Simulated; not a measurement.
## Field-gradient calculation, with input and output: CuSi15C16 (charge −2) (part 1 of 3)

The run: field-gradient calculation of CuSi15C16 (defect cell, 32 atoms in the cell, total charge −2). Method and program: DFT, PBE, plane waves, PAW, spin-polarised.

Figures and captions count atoms from 1; the log counts them from 0 in places.

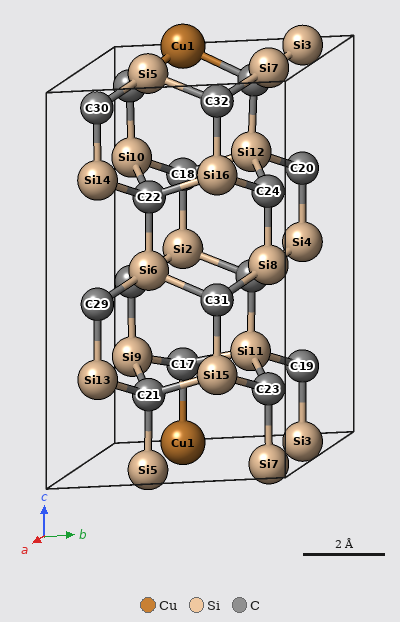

Figure 1. The structure as given in the input (ball-and-stick view of the cell of the calculation, seen slightly off an axis; atoms are numbered from 1 in the order of the input). Near neighbours in the crystal (not all of them lie inside the picture): Cu has 4 C at 2.00 Å; Si has 4 C at 1.81 to 1.92 Å; C has 1 Cu at 2.00 Å and 3 Si at 1.81 to 1.85 Å; C has 4 Si at 1.87 to 1.92 Å.

Input
```yaml
crystal:
  lattice:
    - [6.152, 0.0, 0.0]
    - [-3.076, 5.327788284, 0.0]
    - [0.0, 0.0, 10.096]
  atoms:
    - { symbol: Cu, position: [0.1666666667, 0.3333333333, 0.0112592852], spin: 0.2 }
    - { symbol: Si, position: [0.1666666667, 0.3333333333, 0.5004559159], spin: 0.2 }
    - { symbol: Si, position: [0.1706496328, 0.8353248164, 1.88627e-05], spin: 0.2 }
    - { symbol: Si, position: [0.1670315534, 0.8335157767, 0.5032512883], spin: 0.2 }
    - { symbol: Si, position: [0.6646751836, 0.3293503672, 1.88627e-05], spin: 0.2 }
    - { symbol: Si, position: [0.6664842233, 0.3329684466, 0.5032512883], spin: 0.2 }
    - { symbol: Si, position: [0.6646751836, 0.8353248164, 1.88627e-05], spin: 0.2 }
    - { symbol: Si, position: [0.6664842233, 0.8335157767, 0.5032512883], spin: 0.2 }
    - { symbol: Si, position: [0.3317722837, 0.1682277163, 0.2520612022], spin: 0.2 }
    - { symbol: Si, position: [0.3334323244, 0.1665676756, 0.7549362227], spin: 0.2 }
    - { symbol: Si, position: [0.3317722837, 0.6635445674, 0.2520612022], spin: 0.2 }
    - { symbol: Si, position: [0.3334323244, 0.6668646488, 0.7549362227], spin: 0.2 }
    - { symbol: Si, position: [0.8364554326, 0.1682277163, 0.2520612022], spin: 0.2 }
    - { symbol: Si, position: [0.8331353512, 0.1665676756, 0.7549362227], spin: 0.2 }
    - { symbol: Si, position: [0.8333333333, 0.6666666667, 0.2496718822], spin: 0.2 }
    - { symbol: Si, position: [0.8333333333, 0.6666666667, 0.7535808741], spin: 0.2 }
    - { symbol: C, position: [0.1666666667, 0.3333333333, 0.2092806673], spin: 0.2 }
    - { symbol: C, position: [0.1666666667, 0.3333333333, 0.6880898728], spin: 0.2 }
    - { symbol: C, position: [0.1674884899, 0.833744245, 0.1899263207], spin: 0.2 }
    - { symbol: C, position: [0.1646959516, 0.8323479758, 0.688828701], spin: 0.2 }
    - { symbol: C, position: [0.666255755, 0.3325115101, 0.1899263207], spin: 0.2 }
    - { symbol: C, position: [0.6676520242, 0.3353040484, 0.688828701], spin: 0.2 }
    - { symbol: C, position: [0.666255755, 0.833744245, 0.1899263207], spin: 0.2 }
    - { symbol: C, position: [0.6676520242, 0.8323479758, 0.688828701], spin: 0.2 }
    - { symbol: C, position: [0.3352750922, 0.1647249078, 0.4417390389], spin: 0.2 }
    - { symbol: C, position: [0.3401801391, 0.1598198609, 0.9361651497], spin: 0.2 }
    - { symbol: C, position: [0.3352750922, 0.6705501845, 0.4417390389], spin: 0.2 }
    - { symbol: C, position: [0.3401801391, 0.6803602782, 0.9361651497], spin: 0.2 }
    - { symbol: C, position: [0.8294498155, 0.1647249078, 0.4417390389], spin: 0.2 }
    - { symbol: C, position: [0.8196397218, 0.1598198609, 0.9361651497], spin: 0.2 }
    - { symbol: C, position: [0.8333333333, 0.6666666667, 0.4384973901], spin: 0.2 }
    - { symbol: C, position: [0.8333333333, 0.6666666667, 0.9402696493], spin: 0.2 }
  symmetry: { detect: false }
magnetization:
  spin_polarized: true
total_charge: -2
kpoints:
  mp_grid: { grid: [4, 4, 2] }
scf:
  occupations: { method: fermi_dirac, width: 0.01 }
hamiltonian:
  xc: pbe
  pseudopotentials: { kind: paw }
output:
  forces: true
  stress: true
  populations: true
  efg: { quadrupole_moments_barn: { Cu: -0.22 }, contact_densities: true }
  write_density: true
  write_potential: true
  elf: true
  volumetric_format: npy
```

Hardware: 4 threads of Intel Xeon (Granite Rapids), 64 GiB of memory available, shared host.

Run as:
```bash
dft run input.yaml --threads 4 --pin off --max-ram 8192MiB --backend cpu --events-out ev --progress --plain --runs-dir out
```

The program's output
```
Engine: dft, x86_64-unknown-linux-gnu
Pseudopotentials: kind: paw
Pseudopotential: Cu, paw, valence charge 19, recommended cutoff 420 eV (normal), Cu.paw
Pseudopotential: Si, paw, valence charge 4, recommended cutoff 420 eV (normal), Si.paw
Pseudopotential: C, paw, valence charge 4, recommended cutoff 420 eV (normal), C.paw
Functional definition: PBE
  parameter kappa = 0.804
  parameter beta = 0.06672455060314922
  exchange = pbe_x(kappa = kappa, mu = beta*pi^2/3)
  correlation = pbe_c(beta = beta)
Crystal: 32 atoms, lattice volume = 330.912 Å³
Basis set: ecut = 420 eV, 6459 PW (Γ), exchange–correlation on 90×90×144 points (8 copies of the dense FFT grid, shifted against one another)
Bands: 108, of which v1, the nominal top of the filled ones, is band 73 counted from 1 (72 counted from 0)
Symmetry: 1 space group operations
k-points: 20 of 32 (time reversal used)
Non-local potential: Cu, projectors of the file, l = 0: 3, l = 1: 2, l = 2: 3, l = 3: 1
Non-local potential: Si, projectors of the file, l = 0: 2, l = 1: 2, l = 2: 2
Non-local potential: C, projectors of the file, l = 0: 2, l = 1: 2, l = 2: 1
PAW form: soft (Blöchl's): semilocal exchange-correlation on the pseudo side does not see the compensation charge
PAW one-centre angular grid: Cu, 590 points (default); XC on 64 Gauss nodes
PAW one-centre angular grid: Si, 110 points (default); XC on 64 Gauss nodes
PAW one-centre angular grid: C, 110 points (default); XC on 64 Gauss nodes
Initial density: superposition of atomic densities (chi_scale 0.1, normalization cell)
Starting moments: Σ|m| = 6.4 μB on 32 of 32 sites
Initial wavefunctions: pseudopotential atomic-orbital guess
Functional: x = pbe(κ = 0.804, μ = 0.2195149727645171), c = pbe(β = 0.06672455060314922)
SCF iter   1: F=—  HF=-20225.108598 eV  |F-HF|=—  |Δ(HF+E_count)|=         —  Δρ=2.79e-1 (↑2.79e-1 ↓2.73e-1)  dr2=1.13e3  dr2_m=3.57e-1  M=1.563 μB ∫|m|=1.564 μB  β_m=0.30  ethr=3.10e-3  ⟨swp⟩=6.0  Hψ=19503  notcnv=0  defer=294
preconditioner: auto → Kerker (q_TF=auto, 2.378 Å⁻¹)  [metal: Δε(μ)=0.007 eV  Ē_g=12.769 eV  σ=0.010 eV  W_gap=0.17  n_scr=72 (ndim 8)  ℏωp=23.9 eV  f_vac=0.000  D(μ)=19.66/eV (n_scr^D=196)]
spin=Collinear: Kerker preconditioning applied to the charge; magnetization (m = ρ↑ − ρ↓) channel mixes plain (no charge-response kernel on spin).
SCF iter   2: F=—  HF=-20218.430438 eV  |F-HF|=—  |Δ(HF+E_count)|=    6.68e0  Δρ=1.28e-1 (↑1.19e-1 ↓1.28e-1)  dr2=1.23e2  dr2_m=2.47e-1  M=0.238 μB ∫|m|=0.309 μB  β_m=0.30  ethr=3.10e-3  ⟨swp⟩=4.3  Hψ=19085  notcnv=0  defer=1055
SCF iter   3: F=—  HF=-20169.630524 eV  |F-HF|=—  |Δ(HF+E_count)|=    4.88e1  Δρ=7.44e-2 (↑6.82e-2 ↓7.44e-2)  dr2=4.89e1  dr2_m=1.21e-1  M=0.153 μB ∫|m|=0.206 μB  β_m=0.30  ethr=3.10e-3  ⟨swp⟩=4.0  Hψ=13046  notcnv=0  defer=1133
SCF iter   4: F=—  HF=-20171.913406 eV  |F-HF|=—  |Δ(HF+E_count)|=    2.28e0  Δρ=1.54e-1 (↑1.47e-1 ↓1.54e-1)  dr2=2.49e2  dr2_m=7.81e-2  M=0.558 μB ∫|m|=0.560 μB  β_m=0.30  ethr=3.10e-3  ⟨swp⟩=9.5  Hψ=16669  notcnv=0  defer=1193
SCF iter   5: F=—  HF=-20168.100941 eV  |F-HF|=—  |Δ(HF+E_count)|=    3.81e0  Δρ=6.94e-2 (↑6.41e-2 ↓6.94e-2)  dr2=4.25e1  dr2_m=5.71e-2  M=0.004 μB ∫|m|=0.062 μB  β_m=0.30  ethr=3.10e-3  ⟨swp⟩=6.3  Hψ=15435  notcnv=0  defer=1120
SCF iter   6: F=—  HF=-20159.639400 eV  |F-HF|=—  |Δ(HF+E_count)|=    8.46e0  Δρ=2.67e-2 (↑2.33e-2 ↓2.67e-2)  dr2=9.20e0  dr2_m=2.79e-2  M=0.001 μB ∫|m|=0.049 μB  β_m=0.30  ethr=3.10e-3  ⟨swp⟩=3.9  Hψ=10123  notcnv=0  defer=1142
SCF iter   7: F=—  HF=-20162.457619 eV  |F-HF|=—  |Δ(HF+E_count)|=    2.82e0  Δρ=4.26e-2 (↑3.99e-2 ↓4.26e-2)  dr2=1.83e1  dr2_m=1.38e-2  M=0.001 μB ∫|m|=0.038 μB  β_m=0.30  ethr=3.10e-3  ⟨swp⟩=2.1  Hψ=8270  notcnv=0  defer=1130
Mixer restart at iter 7: flushing history
spin-set hold released at iteration 7 (site moments contracting): the magnetisation degrees of freedom join the quasi-Newton model from the next iteration; the mixer history was flushed
SCF iter   8: F=—  HF=-20158.391685 eV  |F-HF|=—  |Δ(HF+E_count)|=    4.07e0  Δρ=7.51e-3 (↑6.12e-3 ↓7.51e-3)  dr2=1.75e0  dr2_m=6.85e-3  M=0.001 μB ∫|m|=0.030 μB  β_m=0.31  ethr=3.10e-3  ⟨swp⟩=3.6  Hψ=9149  notcnv=0  defer=1133
SCF iter   9: F=—  HF=-20158.057062 eV  |F-HF|=—  |Δ(HF+E_count)|=   3.35e-1  Δρ=4.80e-3 (↑4.12e-3 ↓4.80e-3)  dr2=9.43e-1  dr2_m=3.06e-3  M=0.000 μB ∫|m|=0.022 μB  β_m=0.51  ethr=1.21e-3  ⟨swp⟩=2.1  Hψ=5215  notcnv=0  defer=1130
SCF iter  10: F=—  HF=-20157.799673 eV  |F-HF|=—  |Δ(HF+E_count)|=   2.57e-1  Δρ=2.66e-3 (↑2.66e-3 ↓2.56e-3)  dr2=1.70e-1  dr2_m=2.70e-5  M=0.000 μB ∫|m|=0.006 μB  β_m=0.76  ethr=6.50e-4  ⟨swp⟩=4.3  Hψ=5160  notcnv=0  defer=1142
SCF iter  11: F=—  HF=-20157.796951 eV  |F-HF|=—  |Δ(HF+E_count)|=   2.72e-3  Δρ=1.22e-3 (↑1.15e-3 ↓1.22e-3)  dr2=4.51e-2  dr2_m=9.37e-6  M=0.000 μB ∫|m|=0.002 μB  β_m=0.88  ethr=1.17e-4  ⟨swp⟩=4.9  Hψ=8472  notcnv=0  defer=1171
SCF iter  12: F=—  HF=-20157.792889 eV  |F-HF|=—  |Δ(HF+E_count)|=   4.06e-3  Δρ=2.91e-4 (↑2.91e-4 ↓2.82e-4)  dr2=1.06e-2  dr2_m=2.33e-6  M=-0.000 μB ∫|m|=0.001 μB  β_m=0.94  ethr=3.11e-5  ⟨swp⟩=5.3  Hψ=4787  notcnv=0  defer=1172
SCF iter  13: F=—  HF=-20157.791552 eV  |F-HF|=—  |Δ(HF+E_count)|=   1.34e-3  Δρ=3.35e-4 (↑3.28e-4 ↓3.35e-4)  dr2=2.93e-3  dr2_m=1.73e-7  M=-0.000 μB ∫|m|=0.001 μB  β_m=0.94  ethr=7.31e-6  ⟨swp⟩=5.1  Hψ=5278  notcnv=0  defer=1172
SCF iter  14: F=—  HF=-20157.791093 eV  |F-HF|=—  |Δ(HF+E_count)|=   4.59e-4  Δρ=2.51e-4 (↑2.51e-4 ↓2.48e-4)  dr2=9.25e-4  dr2_m=2.76e-8  M=0.000 μB ∫|m|=0.000 μB  β_m=0.97  ethr=2.02e-6  ⟨swp⟩=4.7  Hψ=5623  notcnv=0  defer=1145
SCF iter  15: F=—  HF=-20157.790988 eV  |F-HF|=—  |Δ(HF+E_count)|=   1.05e-4  Δρ=3.30e-5 (↑3.30e-5 ↓3.21e-5)  dr2=4.69e-5  dr2_m=1.56e-8  M=-0.000 μB ∫|m|=0.000 μB  β_m=0.98  ethr=6.38e-7  ⟨swp⟩=3.2  Hψ=4479  notcnv=0  defer=1141
SCF iter  16: F=—  HF=-20157.791156 eV  |F-HF|=—  |Δ(HF+E_count)|=   1.68e-4  Δρ=2.43e-5 (↑2.37e-5 ↓2.43e-5)  dr2=7.09e-6  dr2_m=1.38e-9  M=0.000 μB ∫|m|=0.000 μB  β_m=0.87  ethr=3.24e-8  ⟨swp⟩=2.5  Hψ=6694  notcnv=0  defer=1133
SCF iter  17: F=—  HF=-20157.791154 eV  |F-HF|=—  |Δ(HF+E_count)|=   1.37e-6  Δρ=2.12e-5 (↑2.12e-5 ↓2.00e-5)  dr2=4.13e-6  dr2_m=1.15e-9  M=-0.000 μB ∫|m|=0.000 μB  β_m=0.73  ethr=4.89e-9  ⟨swp⟩=2.6  Hψ=6292  notcnv=0  defer=1133
SCF iter  18: F=—  HF=-20157.791154 eV  |F-HF|=—  |Δ(HF+E_count)|=   5.79e-7  Δρ=3.11e-6 (↑3.11e-6 ↓2.87e-6)  dr2=2.38e-7  dr2_m=1.60e-10  M=-0.000 μB ∫|m|=0.000 μB  β_m=0.79  ethr=2.85e-9  ⟨swp⟩=2.4  Hψ=4240  notcnv=0  defer=1132
SCF iter  19: F=-20157.791154 eV  HF=-20157.791154 eV  |F-HF|=4.98e-8  |Δ(HF+E_count)|=   2.04e-8  Δρ=1.18e-6 (↑1.18e-6 ↓1.13e-6)  dr2=6.80e-8  dr2_m=1.17e-11  M=-0.000 μB ∫|m|=0.000 μB  ethr=6.90e-11  ⟨swp⟩=20.7  Hψ=39058  notcnv=0
SCF 1 converged in 19 iterations: F = -20157.791154 eV  dr2 = 6.80e-8
  greatest PAW one-centre occupation: 1.000 electrons in one spin orbital (limit 2), on the Cu atom at site 0 (counted from 0), in its partial waves of l = 0
```

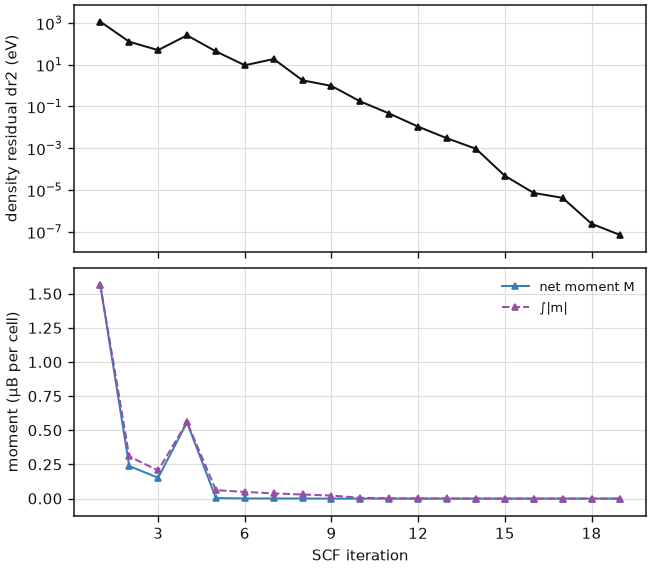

Figure 2. Convergence of the self-consistent field: density residual dr2 and magnetic moment against the SCF iteration. The residual comes down, with one marked jump up, by a factor of about 5, at step 4. The net moment goes from 1.6 to 0.0 μB per cell, and ∫|m| falls to zero.

```
WARN: the starting moments were not kept: the SCF closed with an absolute magnetisation of 3.7e-6 μB, where they sum to 6.4 μB in size (32 sites). That is at most 0.1 of that sum. Measured as dr2_m measures the in/out step, that magnetisation stands 1.2e-12 eV from none, at or under the dr2_threshold of 1.0e-7 eV: it is no larger than a step whose dr2_m would equal this threshold. The system may hold no moment; this SCF shows only that its start led to no more than that. To try another start: raise the starting moments (crystal.atoms[].spin, magnetization.per_species, magnetization.initial_magnetization, or on a non-collinear deck that types none of these the spinor_matrix: blocks that start its atoms; where the total moment is fixed, keep their sum and leave initial_magnetization as it is; typed ones take the place of any that the run laid by itself, positive ones on a crystal's lanthanoids without a Hubbard term where scf.initial_density.shell_occupations: [] is typed) or, if the notice of its spin-set hold's release reads "site moments contracting" or "site moments show no strong build", lengthen the hold (scf.mixing.spin_hold: { on: { confirm: 4 } }). Each may lead to a state that holds a moment. A second SCF, from the converged charge density, with the starting moments and any scf.initial_density.shell_occupations laid on it anew, would have followed, and was not run: the deck does not ask for one (magnetization.retry_lost_moments is false, the default). To let it run, set magnetization.retry_lost_moments: true and run the deck again, where that key's refused combinations let it; where memory then withholds it, that run's warning says so.
SCF converged after 19 iterations
Magnetization: -0.0000 μB (72.5000 up, 72.5000 down)
Absolute magnetization: 0.0000 μB (∫|ρ↑−ρ↓|, with the PAW one-centre terms)
Spin contamination: 0.0000 ħ² per cell (⟨S²⟩ above its minimum at these occupations)
```

Time and hardware: the run behind this (32 atoms in its input) took 64 s of wall time on 4 threads of Intel Xeon 6975P-C (Granite Rapids). The machine was shared with other jobs. The program was a development build.
